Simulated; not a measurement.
# SiNH5 (singlet): one geometry, many settings at distance N1–H4 along a hydrogen transfer = 1.305 Å

What do other methods and options give for SiNH5 (singlet) at this geometry, and how long do they take?

Program: an electronic-structure code, Gaussian basis. Level of theory: the settings change from run to run. These are calculated values, not measurements.

10 further runs of the same task are left out: 2 for a mislabelled method, 8 that didn't finish.

## (1) The system

The geometry derives from fragments relaxed apart (PBE0/def2-TZVP) and kept rigid, so it is no stationary point. A hydrogen atom is moved between rigid fragments.

7 atoms, charge 0, spin multiplicity 1.

Atoms are counted from 1 here; the program's logs count them from 0.

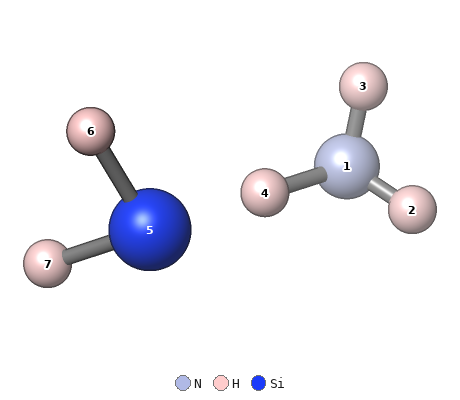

The structure; nitrogen light blue, hydrogen pink, silicon blue; atoms are numbered from 1 in the order of the file.

## (2) NEVPT2(10,6)/STO-3G

File in.yaml:

```yaml
crystal:
  periodic: [false, false, false]
  atoms:
    - {symbol: N, position_ang: [-2.042945, 0.025300, -0.018825]}
    - {symbol: H, position_ang: [-2.340225, 0.993134, -0.018825]}
    - {symbol: H, position_ang: [-2.340224, -0.376999, 0.861435]}
    - {symbol: H, position_ang: [-0.737945, 0.025300, -0.018825]}
    - {symbol: Si, position_ang: [1.091055, 0.025300, -0.018825]}
    - {symbol: H, position_ang: [1.703235, -0.848984, 1.071187]}
    - {symbol: H, position_ang: [1.703235, -0.848984, -1.108837]}
basis:
  gaussian: {orbitals: STO-3G}
correlation: {method: sc_nevpt2, electrons: outside_noble_gas, active_space: {window: {electrons: 10, orbitals: 6}, states: [{multiplicity: 1, weights: [1, 0.5, 1]}, {multiplicity: 3, weights: [1]}], root: 2}}
```

The run is started by

```
dft run in.yaml --threads 1 --pin off --events-out ev --progress --plain --max-ram 2393MiB
```

Log:

```text
Functional definition: HF
  name "HF"
  cite "Fock, Z. Phys. 61, 126 (1930) doi:10.1007/BF01340294"
  parent pbe
  exchange = exact_x
  correlation = 0
308 factors; integrals over basis functions are off by at most 2.8e-8 eV
mean field evaluation 1: about -9306.4769 eV, gradient 1.9e1 eV
mean field evaluation 2: about -9306.5271 eV, gradient 1.9e1 eV
mean field evaluation 4: about -9307.9081 eV, gradient 1.3e0 eV
mean field evaluation 8: about -9307.9275 eV, gradient 4.6e-4 eV
mean field -9307.92752610 eV, -342.0600274442 hartree, gradient 1.3e-6 eV, S^2 0.000000; 0 other end points of the search recorded, 0 dependent functions left out; unrestricted orbitals would lower it
reference -9307.92752610 eV, -342.0600274442 hartree; 13, 13 occupied and 6, 6 virtual orbitals, 308 factors
state -9308.36838455 eV, -342.0762286935 hartree
state -9303.92356749 eV, -341.9128846793 hartree
state -9303.60388007 eV, -341.9011363833 hartree
state -9308.36838455 eV, -342.0762286935 hartree; corrected -9310.64474445 eV, -342.1598833770 hartree
state -9303.92356749 eV, -341.9128846793 hartree; corrected -9306.91710292 eV, -342.0228950773 hartree
state -9303.60388007 eV, -341.9011363833 hartree; corrected -9306.45142588 eV, -342.0057817618 hartree
state -9306.86691747 eV, -342.0210507959 hartree
state -9306.86691747 eV, -342.0210507959 hartree; corrected -9309.30462785 eV, -342.1106350000 hartree
WARN: 1 active orbitals are nearly empty or full. The corrections depend on them more than the energy does, and are more stable in an active space without them
Total energy: -9306.45142588 eV, -342.0057817618 hartree
```

Wall time 1.2 s (1 thread of Intel Xeon Platinum 8488C, shared host).

From the report: 36 determinants; active occupations (of the averaged states) 2.00, 2.00, 1.99, 1.82, 1.39, 0.81. The report marks this result as in doubt.

## (3) MP2 on RHF/cc-pVDZ

Edit in.yaml of step 2 so:

```diff
@@ -11,3 +11,4 @@
 basis:
-  gaussian: {orbitals: STO-3G}
-correlation: {method: sc_nevpt2, electrons: outside_noble_gas, active_space: {window: {electrons: 10, orbitals: 6}, states: [{multiplicity: 1, weights: [1, 0.5, 1]}, {multiplicity: 3, weights: [1]}], root: 2}}
+  gaussian: {orbitals: cc-pVDZ, fitting: {mean_field: def2-universal-jkfit}}
+magnetization: {spin_polarized: false}
+correlation: {method: mp2, electrons: outside_noble_gas}
```

Launched as before.

Log:

```text
Functional definition: HF
  name "HF"
  cite "Fock, Z. Phys. 61, 126 (1930) doi:10.1007/BF01340294"
  parent pbe
  exchange = exact_x
  correlation = 0
295 factors; integrals over basis functions are off by at most 3.8e-1 eV
mean field evaluation 1: about -9416.2170 eV, gradient 3.2e1 eV
mean field evaluation 2: about -9417.9388 eV, gradient 2.2e1 eV
mean field evaluation 4: about -9419.1172 eV, gradient 9.6e-1 eV
mean field evaluation 8: about -9419.1408 eV, gradient 1.6e-6 eV
mean field -9419.14084677 eV, -346.1470415959 hartree, gradient 1.6e-6 eV, S^2 0.000000; 0 other end points of the search recorded, 0 dependent functions left out; unrestricted orbitals would lower it
6 core orbitals not correlated: weight in the atoms' cores, before any rotation towards them, 1.000 or more for the frozen orbitals, at most 0.000 for the correlated occupied ones
reference -9419.14084677 eV, -346.1470415959 hartree; 7, 7 occupied and 44, 44 virtual orbitals, 295 factors
second order -8.01408929 eV of doubles, -0.00000000 eV of singles
Total energy: -9427.15493607 eV, -346.4415539453 hartree
```

Wall time 0.85 s (1 thread of Intel Xeon Platinum 8488C, shared host).

## (4) HF/def2-SVP

Edit in.yaml of step 3 so:

```diff
@@ -11,4 +11,7 @@
 basis:
-  gaussian: {orbitals: cc-pVDZ, fitting: {mean_field: def2-universal-jkfit}}
+  gaussian: {orbitals: def2-SVP}
 magnetization: {spin_polarized: false}
-correlation: {method: mp2, electrons: outside_noble_gas}
+hamiltonian: {xc: hf}
+accuracy: high
+scf: {lower_state_search: off}
+output: {orbitals: {seedname: orbitals}}
```

Same command.

Log:

```text
Functional definition: HF
  name "HF"
  cite "Fock, Z. Phys. 61, 126 (1930) doi:10.1007/BF01340294"
  parent pbe
  exchange = exact_x
  correlation = 0
these checks for a lower state are left out or cut short: stability, starts, cluster_reference, orbital_swaps, neighbouring_geometries, increment
1195 factors; integrals over basis functions are off by at most 6.6e-9 eV
mean field evaluation 1: about -9412.2287 eV, gradient 3.2e1 eV
mean field evaluation 2: about -9412.2303 eV, gradient 3.2e1 eV
mean field evaluation 4: about -9415.2016 eV, gradient 2.8e0 eV
mean field evaluation 8: about -9415.2991 eV, gradient 1.8e-1 eV
mean field -9415.30006927 eV, -346.0058956259 hartree, gradient 2.6e-8 eV, S^2 0.000000; 0 other end points of the search recorded, 0 dependent functions left out
reference -9415.30006927 eV, -346.0058956259 hartree; 13, 13 occupied and 44, 44 virtual orbitals, 1195 factors
Total energy: -9415.30006927 eV, -346.0058956259 hartree
Checks for a lower state left out: stability, starts, cluster_reference, orbital_swaps, neighbouring_geometries, increment
```

It took 1.3 s on 1 thread of Intel Xeon Platinum 8488C, shared host.

## (5) CCSD/cc-pVDZ

Edit in.yaml of step 4 so:

```diff
@@ -11,7 +11,6 @@
 basis:
-  gaussian: {orbitals: def2-SVP}
+  gaussian: {orbitals: cc-pVDZ}
 magnetization: {spin_polarized: false}
-hamiltonian: {xc: hf}
-accuracy: high
+hamiltonian: {xc: {name: PBE}}
+correlation: {method: ccsd, electrons: outside_noble_gas, diis_vectors: 4}
 scf: {lower_state_search: off}
-output: {orbitals: {seedname: orbitals}}
```

Launched as before.

Log (excerpt; [...] marks lines left out):

```text
Functional definition: PBE
  name "PBE"
  cite "Perdew, Burke & Ernzerhof, Phys. Rev. Lett. 77, 3865 (1996) doi:10.1103/PhysRevLett.77.3865"
  parent pbe
[...]
537 factors; integrals over basis functions are off by at most 1.3e-3 eV
[...]
mean field -9439.58020101 eV, -346.8981740097 hartree, gradient 3.8e-6 eV, S^2 0.000000; 0 other end points of the search recorded, 0 dependent functions left out
6 core orbitals not correlated: weight in the atoms' cores, before any rotation towards them, 1.000 or more for the frozen orbitals, at most 0.000 for the correlated occupied ones
reference -9418.41205934 eV, -346.1202591519 hartree; 7, 7 occupied and 44, 44 virtual orbitals, 537 factors
second order -8.61968836 eV of doubles, -0.46202394 eV of singles
cycle   1  -9.26780948 eV  change   -1.9e-1 eV  update   1.1e-1
[...]
cycle  14  -9.77375204 eV  change   -1.5e-6 eV  update   1.2e-5
Total energy: -9428.18581138 eV, -346.4794379143 hartree
Checks for a lower state left out: stability, starts, cluster_reference, orbital_swaps, neighbouring_geometries, increment
```

Wall time 2.7 s (1 thread of Intel Xeon Platinum 8488C, shared host).

From the report: correlation -9.7738 eV; T1 0.026; largest double amplitude 0.13. The orbitals are Kohn-Sham ones, so correlation energy and T1 don't compare with those on Hartree-Fock orbitals.

## (6) The runs in one table

 † marks a result that the program doubts.

```tsv
level	correlated	functions	energy (eV)	time
NEVPT2(10,6)/STO-3G (excited root 2 of an average) †	outside noble gas	19	-9306.4514	1.2 s
MP2 on RHF/cc-pVDZ	outside noble gas	57	-9427.1549	0.85 s
HF/def2-SVP		57	-9415.3001	1.3 s
CCSD/cc-pVDZ (on PBE orbitals)	outside noble gas	57	-9428.1858	2.7 s
```

## (7) Results

| quantity | value |
| --- | --- |
| runs | 4 |
| quickest | MP2 on RHF/cc-pVDZ, 0.85 s |
| slowest | CCSD/cc-pVDZ (on PBE orbitals), 2.7 s |

Total energies in different bases, with other cores or another treatment of relativity can't be set against each other. CCSD/cc-pVDZ (on PBE orbitals) took 3 times as long as MP2 on RHF/cc-pVDZ; the jobs differ in more than the method.
